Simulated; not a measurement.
**Sc_C (+1) in a 128-atom cell of C (Fd-3m)**

Wanted: the geometry of Sc_C at charge +1 in C (Fd-3m), and the states that it brings. We take a cell of 128 host atoms with 1 C taken out and 1 Sc put in.

Method: plane-wave PAW DFT, PBEsol; relaxation and single points of a defect supercell at fixed charge in a uniform background.

### Step 1. The starting structure

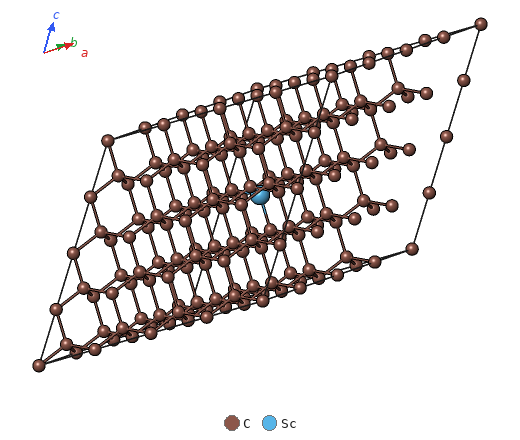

Start, viewed slightly off an axis; carbon brown, scandium blue. Bonds to atoms that aren't drawn are left out. Some periodic images of atoms are drawn too.

The cell holds 128 atoms: 127 C and 1 Sc. Cell: a = 10.052 Å, b = 10.052 Å, c = 10.052 Å, α = 60.0°, β = 60.0°, γ = 60.0°. It derives from C (space group Fd-3m). Nearest the centre at fractional (0.500, 0.500, 0.500): Sc85 at 0.00 Å, C86 at 1.54 Å, C54 at 1.54 Å, C78 at 1.54 Å, C84 at 1.54 Å, C53 at 2.51 Å, C55 at 2.51 Å, C83 at 2.51 Å. The cell carries charge +1.

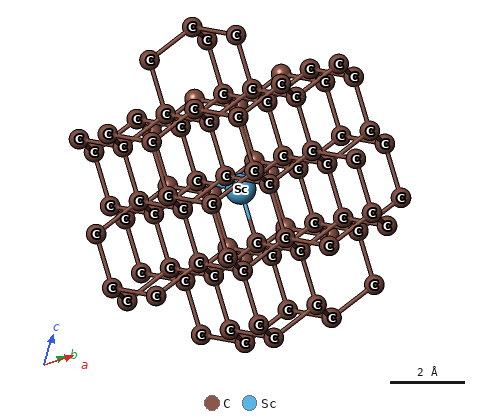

The atoms within 5 Å of the centre.

Screening for the image-charge correction: ε∞ = 5.87, ε0 = 5.87, from a response run on this crystal (DFPT, PBEsol) at that run's own cell.

The cell's shortest repeat is 10.1 Å.

Spin is on, and the cell's moment is fixed at 2 μB.

### Step 2. Geometry, PBEsol

Each atom starts 0.05 Å or so off its site in a random direction: a symmetric start keeps its symmetry, and would miss off-centre moves and Jahn–Teller distortions. Forces are taken at one point at (¼, ¼, ¼). The cell holds 1 electron fewer than the neutral one, with a uniform background that keeps it neutral on the whole. The moment is locked at 2 μB to get this spin state; other moments, where tried, are runs of their own.

qp1_M2.relax/input.yaml reads:

```yaml
crystal:
  lattice:
    - [0.0, 7.10752372, 7.10752372]
    - [7.10752372, 0.0, 7.10752372]
    - [7.10752372, 7.10752372, 0.0]
  atoms:
    - { symbol: C, position: [0.0, 0.0, 0.0] }
    - { symbol: C, position: [0.0625, 0.0625, 0.0625] }
[... 19 atom lines left out ...]
    - { symbol: C, position: [0.0625, 0.5625, 0.5625] }
[... 1 atom line left out ...]
    - { symbol: C, position: [0.0625, 0.5625, 0.8125] }
[... 21 atom lines left out ...]
    - { symbol: C, position: [0.3125, 0.3125, 0.5625] }
    - { symbol: C, position: [0.25, 0.25, 0.75] }
    - { symbol: C, position: [0.3125, 0.3125, 0.8125] }
[... 3 atom lines left out ...]
    - { symbol: C, position: [0.3125, 0.5625, 0.3125] }
    - { symbol: C, position: [0.25, 0.5, 0.5] }
    - { symbol: C, position: [0.3125, 0.5625, 0.5625] }
    - { symbol: C, position: [0.25, 0.5, 0.75] }
    - { symbol: C, position: [0.3125, 0.5625, 0.8125] }
[... 2 atom lines left out ...]
    - { symbol: C, position: [0.25, 0.75, 0.25] }
    - { symbol: C, position: [0.3125, 0.8125, 0.3125] }
    - { symbol: C, position: [0.25, 0.75, 0.5] }
    - { symbol: C, position: [0.3125, 0.8125, 0.5625] }
    - { symbol: C, position: [0.25, 0.75, 0.75] }
[... 6 atom lines left out ...]
    - { symbol: C, position: [0.5625, 0.0625, 0.5625] }
[... 1 atom line left out ...]
    - { symbol: C, position: [0.5625, 0.0625, 0.8125] }
[... 3 atom lines left out ...]
    - { symbol: C, position: [0.5625, 0.3125, 0.3125] }
    - { symbol: C, position: [0.5, 0.25, 0.5] }
    - { symbol: C, position: [0.5625, 0.3125, 0.5625] }
    - { symbol: C, position: [0.5, 0.25, 0.75] }
    - { symbol: C, position: [0.5625, 0.3125, 0.8125] }
[... 1 atom line left out ...]
    - { symbol: C, position: [0.5625, 0.5625, 0.0625] }
    - { symbol: C, position: [0.5, 0.5, 0.25] }
    - { symbol: C, position: [0.5625, 0.5625, 0.3125] }
    - { symbol: Sc, position: [0.5, 0.5, 0.5] }
    - { symbol: C, position: [0.5625, 0.5625, 0.5625] }
    - { symbol: C, position: [0.5, 0.5, 0.75] }
    - { symbol: C, position: [0.5625, 0.5625, 0.8125] }
[... 1 atom line left out ...]
    - { symbol: C, position: [0.5625, 0.8125, 0.0625] }
    - { symbol: C, position: [0.5, 0.75, 0.25] }
    - { symbol: C, position: [0.5625, 0.8125, 0.3125] }
    - { symbol: C, position: [0.5, 0.75, 0.5] }
    - { symbol: C, position: [0.5625, 0.8125, 0.5625] }
[... 7 atom lines left out ...]
    - { symbol: C, position: [0.8125, 0.0625, 0.5625] }
[... 4 atom lines left out ...]
    - { symbol: C, position: [0.75, 0.25, 0.25] }
    - { symbol: C, position: [0.8125, 0.3125, 0.3125] }
    - { symbol: C, position: [0.75, 0.25, 0.5] }
    - { symbol: C, position: [0.8125, 0.3125, 0.5625] }
    - { symbol: C, position: [0.75, 0.25, 0.75] }
[... 2 atom lines left out ...]
    - { symbol: C, position: [0.8125, 0.5625, 0.0625] }
    - { symbol: C, position: [0.75, 0.5, 0.25] }
    - { symbol: C, position: [0.8125, 0.5625, 0.3125] }
    - { symbol: C, position: [0.75, 0.5, 0.5] }
[... 5 atom lines left out ...]
    - { symbol: C, position: [0.75, 0.75, 0.25] }
[... 4 atom lines left out ...]
    - { symbol: C, position: [0.8125, 0.8125, 0.8125] }
  host:
    repeats: [4, 4, 4]
    atoms:
      - { symbol: C, position: [0.0, 0.0, 0.0] }
      - { symbol: C, position: [0.25, 0.25, 0.25] }
total_charge: 1
basis:
  ecutwfc: 420
  xc_grid: 2
hamiltonian:
  xc: pbesol
  pseudopotentials: { kind: paw, paw: { folder: soft_1 }, xc_functional: pbe }
kpoints:
  mp_grid: { grid: [1, 1, 1], shift: [0.25, 0.25, 0.25] }
magnetization:
  spin_polarized: true
  initial_magnetization: 2
  spin_locking: { lock_magnetization: hard }
scf:
  occupations: { method: fixed }
  max_iter: 60
output:
  forces: true
  charged_corrections:
    epsilon: 5.87
    static_epsilon: 5.87
    defect_position: [0.5, 0.5, 0.5]
relax:
  f_tol: 0.02
  max_steps: 80
  random_displacement: { amplitude: 0.05, seed: 946 }
checkpoint:
  write: "../qp1_M2.relax.run"
  compress: false
  write_wavefunctions: true
  write_every: 100000
```

Command:

```sh
$ dft run input.yaml --threads 4 --pin off --max-ram 15073MiB --backend cpu --events-out ev --progress --plain --runs-dir out
```

Numbers of over 12 decimals in the logs are rounded to 6 here.

The log of the run:

```text
[... repeated set-up lines and file paths are left out, and long positions are rounded to six places ...]
Engine: dft, aarch64-unknown-linux-gnu
Pseudopotentials: kind: paw
Pseudopotential: C, paw, valence charge 4, recommended cutoff 420 eV (normal), soft_1/C.paw
Pseudopotential: Sc, paw, valence charge 11, recommended cutoff 420 eV (normal), soft_1/Sc.paw
Functional definition: PBEsol
  exchange = pbesol_x
  correlation = pbesol_c
Crystal: 128 atoms, lattice volume = 718.100 Å³
Basis set: ecut = 420 eV, 14163 PW (Γ), exchange–correlation on 144×144×144 points (8 copies of the dense FFT grid, shifted against one another)
Bands: 388, of which v1, the nominal top of the filled ones, is band 259 counted from 1 (258 counted from 0)
Symmetry: 1 space group operations
k-points: 1
Non-local potential: C, projectors of the file, l = 0: 2, l = 1: 2, l = 2: 1
Non-local potential: Sc, projectors of the file, l = 0: 3, l = 1: 2, l = 2: 3, l = 3: 1
PAW form: soft (Blöchl's): semilocal exchange-correlation on the pseudo side does not see the compensation charge
PAW frozen core: C, regenerated for the run's functional, and the local potential with it (the file was generated under x = pbe(κ = 0.804, μ = 0.219515), c = pbe(β = 0.066725))
PAW frozen core: Sc, regenerated for the run's functional, and the local potential with it (the file was generated under x = pbe(κ = 0.804, μ = 0.219515), c = pbe(β = 0.066725))
PAW one-centre angular grid: C, 110 points (default); XC on 64 Gauss nodes
PAW one-centre angular grid: Sc, 590 points (default); XC on 64 Gauss nodes
Initial density: superposition of atomic densities (chi_scale 0.1, normalization cell, long waves kept (reshape's long-wave potential 0.28 eV rms))
Starting moments: Σ|m| = 2 μB on 128 of 128 sites
Initial wavefunctions: pseudopotential atomic-orbital guess
Functional: x = pbesol(κ = 0.804, μ = 0.123457), c = pbesol(β = 0.046)
SCF iter   1: F=—  HF=-33487.149837 eV  |F-HF|=—  |Δ(HF+E_count)|=         —  Δρ=8.89e-2 (↑8.89e-2 ↓8.82e-2)  dr2=4.30e2  dr2_m=1.85e-2  M=2.000 μB ∫|m|=2.000 μB  β_m=0.30  ethr=3.10e-3  ⟨swp⟩=4.0  Hψ=2612  notcnv=0  defer=252
preconditioner: auto → Resta (q_TF=auto, 2.584 Å⁻¹)  ε∞=4.4  [insulator: Δε(μ)=0.140 eV  Ē_g=16.891 eV  n_scr=180 (ndim 8)  ℏωp=31.3 eV  f_vac=0.000  ε∞_Penn≈4.4]
spin=Collinear: Resta preconditioning applied to the charge; magnetization (m = ρ↑ − ρ↓) channel mixes plain (no charge-response kernel on spin).
SCF iter   2: F=—  HF=-33434.989879 eV  |F-HF|=—  |Δ(HF+E_count)|=    5.22e1  Δρ=5.39e-2 (↑5.39e-2 ↓5.32e-2)  dr2=5.78e1  dr2_m=2.15e-1  M=2.000 μB ∫|m|=2.009 μB  β_m=0.35  ethr=3.10e-3  ⟨swp⟩=4.0  Hψ=1336  notcnv=0  defer=254
SCF iter   3: F=—  HF=-33421.999754 eV  |F-HF|=—  |Δ(HF+E_count)|=    1.30e1  Δρ=3.45e-2 (↑3.45e-2 ↓3.42e-2)  dr2=2.43e1  dr2_m=1.04e-1  M=2.000 μB ∫|m|=2.013 μB  β_m=0.64  ethr=3.10e-3  ⟨swp⟩=3.0  Hψ=1314  notcnv=0  defer=254
SCF iter   4: F=—  HF=-33412.916336 eV  |F-HF|=—  |Δ(HF+E_count)|=    9.08e0  Δρ=4.05e-3 (↑3.33e-3 ↓4.05e-3)  dr2=2.63e-1  dr2_m=8.31e-3  M=2.000 μB ∫|m|=2.043 μB  β_m=0.68  ethr=3.10e-3  ⟨swp⟩=2.5  Hψ=1050  notcnv=0  defer=252
SCF iter   5: F=—  HF=-33412.986829 eV  |F-HF|=—  |Δ(HF+E_count)|=   7.05e-2  Δρ=2.80e-3 (↑1.53e-3 ↓2.80e-3)  dr2=1.02e-1  dr2_m=8.25e-3  M=2.000 μB ∫|m|=2.051 μB  β_m=0.69  ethr=5.07e-5  ⟨swp⟩=3.5  Hψ=1193  notcnv=0  defer=254
SCF iter   6: F=—  HF=-33413.000071 eV  |F-HF|=—  |Δ(HF+E_count)|=   1.32e-2  Δρ=1.26e-3 (↑6.41e-4 ↓1.26e-3)  dr2=2.44e-2  dr2_m=1.43e-3  M=2.000 μB ∫|m|=2.053 μB  β_m=0.65  ethr=1.97e-5  ⟨swp⟩=3.0  Hψ=1182  notcnv=0  defer=254
SCF iter   7: F=—  HF=-33413.001453 eV  |F-HF|=—  |Δ(HF+E_count)|=   1.38e-3  Δρ=6.79e-4 (↑1.91e-4 ↓6.79e-4)  dr2=4.24e-3  dr2_m=6.56e-4  M=2.000 μB ∫|m|=2.055 μB  β_m=0.55  ethr=4.72e-6  ⟨swp⟩=3.0  Hψ=1052  notcnv=0  defer=254
SCF iter   8: F=—  HF=-33413.000721 eV  |F-HF|=—  |Δ(HF+E_count)|=   7.32e-4  Δρ=1.25e-4 (↑9.80e-5 ↓1.25e-4)  dr2=1.77e-4  dr2_m=1.61e-5  M=2.000 μB ∫|m|=2.054 μB  β_m=0.55  ethr=8.19e-7  ⟨swp⟩=2.0  Hψ=916  notcnv=0  defer=254
SCF iter   9: F=—  HF=-33413.000767 eV  |F-HF|=—  |Δ(HF+E_count)|=   4.63e-5  Δρ=6.53e-5 (↑4.48e-5 ↓6.53e-5)  dr2=2.62e-5  dr2_m=7.77e-6  M=2.000 μB ∫|m|=2.055 μB  β_m=0.63  ethr=3.42e-8  ⟨swp⟩=2.0  Hψ=1046  notcnv=0  defer=254
SCF iter  10: F=—  HF=-33413.000790 eV  |F-HF|=—  |Δ(HF+E_count)|=   2.31e-5  Δρ=4.91e-5 (↑1.81e-5 ↓4.91e-5)  dr2=2.98e-5  dr2_m=4.38e-6  M=2.000 μB ∫|m|=2.055 μB  β_m=0.64  ethr=1.93e-9  ⟨swp⟩=4.0  Hψ=1830  notcnv=0
SCF iter  11: F=—  HF=-33413.000793 eV  |F-HF|=—  |Δ(HF+E_count)|=   2.56e-6  Δρ=2.28e-5 (↑5.17e-6 ↓2.28e-5)  dr2=4.28e-6  dr2_m=9.23e-7  M=2.000 μB ∫|m|=2.055 μB  β_m=0.60  ethr=1.93e-9  ⟨swp⟩=2.0  Hψ=1841  notcnv=0
SCF iter  12: F=—  HF=-33413.000793 eV  |F-HF|=—  |Δ(HF+E_count)|=   1.07e-7  Δρ=1.17e-5 (↑2.22e-6 ↓1.17e-5)  dr2=6.79e-7  dr2_m=2.75e-7  M=2.000 μB ∫|m|=2.056 μB  β_m=0.72  ethr=8.27e-10  ⟨swp⟩=3.0  Hψ=1564  notcnv=0
SCF iter  13: F=-33413.000793 eV  HF=-33413.000793 eV  |F-HF|=9.10e-8  |Δ(HF+E_count)|=   3.79e-8  Δρ=5.22e-6 (↑7.38e-7 ↓5.22e-6)  dr2=1.61e-7  dr2_m=5.15e-8  M=2.000 μB ∫|m|=2.056 μB  ethr=1.31e-10  ⟨swp⟩=2.5  Hψ=1308  notcnv=0
SCF 1 converged in 13 iterations: F = -33413.000793 eV  dr2 = 1.61e-7
  greatest PAW one-centre occupation: 0.998 electrons in one spin orbital (limit 2), on the Sc atom at site 84 (counted from 0), in its partial waves of l = 0
relax step   1: F+E_penalty+E_count = -33413.00079267 eV  Δ(F+E_penalty+E_count) = +0.000e0 eV  max|allowed force component| = 1.578e1 eV/Å  Δτ_max = 0.0000 Å  (13 SCF iters, dr2 threshold 1.00e-5 eV, accepted)
[... the SCF cycles and remarks between the steps are left out from here to the last step ...]
relax step   2: F+E_penalty+E_count = -33429.36020931 eV  Δ(F+E_penalty+E_count) = -1.636e1 eV  max|allowed force component| = 9.409e0 eV/Å  Δτ_max = 0.1601 Å  (11 SCF iters, dr2 threshold 1.00e-4 eV, accepted)
relax step   3: F+E_penalty+E_count = -33436.18680406 eV  Δ(F+E_penalty+E_count) = -6.827e0 eV  max|allowed force component| = 2.483e0 eV/Å  Δτ_max = 0.1984 Å  (9 SCF iters, dr2 threshold 1.00e-4 eV, accepted)
relax step   4: F+E_penalty+E_count = -33436.82404690 eV  Δ(F+E_penalty+E_count) = -6.372e-1 eV  max|allowed force component| = 5.600e-1 eV/Å  Δτ_max = 0.2000 Å  (19 SCF iters, dr2 threshold 1.00e-4 eV, accepted)
relax step   5: F+E_penalty+E_count = -33436.81980781 eV  Δ(F+E_penalty+E_count) = +4.239e-3 eV  max|allowed force component| = 9.434e-1 eV/Å  Δτ_max = 0.2000 Å  (8 SCF iters, dr2 threshold 1.96e-5 eV, rejected (line search))
relax step   6: F+E_penalty+E_count = -33436.98977764 eV  Δ(F+E_penalty+E_count) = -1.657e-1 eV  max|allowed force component| = 7.353e-1 eV/Å  Δτ_max = 0.1000 Å  (11 SCF iters, accepted)
relax step   7: F+E_penalty+E_count = -33437.11773106 eV  Δ(F+E_penalty+E_count) = -1.280e-1 eV  max|allowed force component| = 8.273e-1 eV/Å  Δτ_max = 0.0973 Å  (7 SCF iters, dr2 threshold 3.38e-5 eV, accepted)
relax step   8: F+E_penalty+E_count = -33437.17801783 eV  Δ(F+E_penalty+E_count) = -6.029e-2 eV  max|allowed force component| = 5.892e-1 eV/Å  Δτ_max = 0.0621 Å  (5 SCF iters, dr2 threshold 1.00e-4 eV, accepted)
relax step   9: F+E_penalty+E_count = -33437.23287798 eV  Δ(F+E_penalty+E_count) = -5.486e-2 eV  max|allowed force component| = 1.971e-1 eV/Å  Δτ_max = 0.0920 Å  (6 SCF iters, dr2 threshold 1.00e-4 eV, accepted)
relax step  10: F+E_penalty+E_count = -33437.23545977 eV  Δ(F+E_penalty+E_count) = -2.582e-3 eV  max|allowed force component| = 1.013e-1 eV/Å  Δτ_max = 0.0089 Å  (6 SCF iters, dr2 threshold 4.35e-6 eV, accepted)
relax step  11: F+E_penalty+E_count = -33437.23631921 eV  Δ(F+E_penalty+E_count) = -8.594e-4 eV  max|allowed force component| = 1.967e-2 eV/Å  Δτ_max = 0.0055 Å  (5 SCF iters, dr2 threshold 1.15e-6 eV, accepted)
iter 1 solved again at ethr=1.07e-11 eV; its pass at ethr=3.10e-3 eV (dr2=5.56e-8 eV) is discarded
SCF iter   1: F=—  HF=-33437.236319 eV  |F-HF|=—  |Δ(HF+E_count)|=         —  Δρ=2.10e-6 (↑2.10e-6 ↓1.92e-6)  dr2=5.52e-8  dr2_m=9.32e-9  M=2.000 μB ∫|m|=2.106 μB  β_m=0.30  ethr=1.07e-11  ⟨swp⟩=1.0  Hψ=1736  notcnv=0  defer=247
iter 2 did not close the SCF: its close was put off for a magnetic moment that had not settled (scf_convergence_deferred on its scf_iter line)
SCF iter   2: F=-33437.236319 eV  HF=-33437.236319 eV  |F-HF|=2.93e-9  |Δ(HF+E_count)|=   1.28e-9  Δρ=1.49e-6 (↑1.49e-6 ↓1.47e-6)  dr2=2.25e-8  dr2_m=6.18e-9  M=2.000 μB ∫|m|=2.106 μB  β_m=0.59  ethr=1.07e-11  ⟨swp⟩=3.0  Hψ=1313  notcnv=0
SCF iter   3: F=-33437.236319 eV  HF=-33437.236319 eV  |F-HF|=3.57e-10  |Δ(HF+E_count)|=   7.97e-9  Δρ=5.27e-7 (↑5.27e-7 ↓4.73e-7)  dr2=2.61e-9  dr2_m=8.54e-10  M=2.000 μB ∫|m|=2.106 μB  ethr=4.34e-12  ⟨swp⟩=1.0  Hψ=1835  notcnv=0
SCF 12 converged in 3 iterations: F = -33437.236319 eV  dr2 = 2.61e-9
relax step  12: F+E_penalty+E_count = -33437.23631924 eV  Δ(F+E_penalty+E_count) = -2.123e-8 eV  max|allowed force component| = 1.959e-2 eV/Å  Δτ_max = 0.0000 Å  (3 SCF iters, accepted)
NSCF: frozen V_eff on 1 k-points
the band table was solved once a step of the walk had ended and its energy, with any forces and stress, was formed, with the checks that follow a solve (3590 applications of the Hamiltonian). They found nothing against the state; [...]
SCF converged after 3 iterations
Magnetization: 2.0000 μB (260.0000 up, 258.0000 down)
Absolute magnetization: 2.1104 μB (∫|ρ↑−ρ↓|, with the PAW one-centre terms)
Spin contamination: 0.0032 ħ² per cell (⟨S²⟩ above its minimum at these occupations)
Per-site moments (μB) at R_I (Å): [(-3.379498090096587e-5, 0.634079), (0.00216749, 0.633987), (-0.000105822, 0.633041), [... 125 left out ...]
Free energy (F): -33437.236319 eV
Harris-Foulkes:  -33437.236319 eV  (|F-HF|=3.57e-10)
Internal energy: -33437.236319 eV  (E = F + TS)
E sigma→0 (E₀):  -33437.236319 eV
Fermi energy:    14.007692 (↑ 14.007692, ↓ 13.858649) eV
--- Per-component energies (eV) ---
  E_band       = 2260.857603
  E_kinetic    = 11683.458567
  E_local      = -7581.353365  (includes V_loc(G=0)·N_el)
  E_nonlocal   = 3065.306887
  E_hartree    = 1920.486144
  E_xc         = -6116.168439
  E_vxc        = -7577.467827  (∫ρ·V_xc dr)
  E_paw        = -13173.787762  (= ΣΔE_a)
  E_vpaw       = -1170.061825  (= ΣTr[D̂ρ^β])
  E_aug_tail   = 0.002631  (compensation charges beyond the density's cutoff)
  E_ewald      = -23237.989769
  E_core_change = 2.808787  (= ΣΔE_core)
  E_smearing   = -0.000000  (= −TS)
  E_closure    = 0.000000  (closes the sum)
  E_deformation_potential = 22.210637  (in the stress; not in F)
  Σ components = -33437.236319   (vs F -33437.236319, Δ=0.00e0)
--- Forces (eV/Å), atoms counted from 1 ---
  atom   1  C      0.00100994     0.00038457     0.00063532
  atom   2  C     -0.00175308    -0.00122007    -0.00065700
  [... 50 atoms left out ...]
  atom  53  C      0.00160898     0.00886052     0.01195262
  atom  54  C     -0.00451471     0.00120302    -0.01026858
  atom  55  C     -0.00127880    -0.00104249    -0.00165843
  [... 5 atoms left out ...]
  atom  61  C      0.00010904     0.00261846     0.00251979
  [... 16 atoms left out ...]
  atom  78  C      0.01055960    -0.00563863    -0.01745993
  atom  79  C      0.00670054    -0.00913582     0.00611604
  [... 4 atoms left out ...]
  atom  84  C     -0.00051689    -0.01958903     0.00390858
  atom  85  Sc    -0.00714470     0.00712773    -0.01924184
  atom  86  C      0.01745871     0.01328427    -0.00697600
  atom  87  C     -0.00420402    -0.00514940    -0.00490507
  [... 41 atoms left out ...]
  max |Σ_I F_I| component: 2.74e-5 eV/Å
--- Charged-cell corrections in eV (Makov–Payne, q = +1.000 e, ε = 5.870) ---
  F (periodic)     = -33437.236319  (uncorrected; the corrections below are reported, never added to it)
  E_corr1          = +0.395605  (monopole, q²α_M/2εL)
  F Makov-Payne    = -33436.840714  (F + E_corr1; no measured alignment; for a localised charge, not one spread in a band: unchecked)
  no potential alignment in this run, which stands beside a crystal: run the host's input off dft write-host-input, and read the two finished runs by dft place-levels (neither reads a slab, a wire or a sheet, whose cell leaves a vacuum)
--- Band table (eV) ---
  k-point 0 ↑: bands = ["-33.3644", "-12.9951", "-12.9936", "-12.3358", [... 380 left out ...] "24.6061", "24.6250", "24.6252", "24.7011"]
  k-point 0 ↓: bands = ["-33.0084", "-12.5028", "-12.5009", "-12.2177", [... 380 left out ...] "24.6305", "24.6425", "24.6428", "24.7152"]
--- Relaxed structure (12 steps of the walk, 11 accepted, 0 SCFs on fresh bases) ---
  F+E_penalty+E_count = -33437.23631924 eV   max|allowed force component| = 1.959e-2 eV/Å
  atoms:
    - { symbol: C, position: [0.000177, -0.000190, 0.000275] }
    - { symbol: C, position: [0.062691, 0.062313, 0.062785] }
    [... 50 atoms left out ...]
    - { symbol: C, position: [0.241904, 0.502788, 0.503263] }
    - { symbol: C, position: [0.260973, 0.582923, 0.583372] }
    - { symbol: C, position: [0.244202, 0.501207, 0.755830] }
    [... 5 atoms left out ...]
    - { symbol: C, position: [0.244183, 0.755367, 0.501674] }
    [... 16 atoms left out ...]
    - { symbol: C, position: [0.583326, 0.260673, 0.583284] }
    - { symbol: C, position: [0.501610, 0.243808, 0.755800] }
    [... 4 atoms left out ...]
    - { symbol: C, position: [0.583323, 0.582826, 0.261121] }
    - { symbol: Sc, position: [0.483227, 0.483001, 0.483356] }
    - { symbol: C, position: [0.566768, 0.566398, 0.566768] }
    - { symbol: C, position: [0.500546, 0.500178, 0.749952] }
    [... 41 atoms left out ...]
```

Run time: 7.2 min. Hardware: 4 threads of Arm Neoverse V2, shared host; peak memory 3.4 GiB.

(Part 1 of 2 ends here.)

[Logs are printed without paths, hosts, clocks, repeated set-up lines and the standing remarks that a program may print on its own settings, such as how far it seeks lower states.]

[Hosts, paths, dates, database ids (printed as entryN), source tags and the programs' standing remarks are cut or masked in the printed files.]

[A defect's name tells the site on which it was built; relaxed atoms can leave that site.]

[For some hosts the program warned that the k-mesh of the response run may be too coarse for force constants and the static dielectric constant; such warnings are not shown here.]
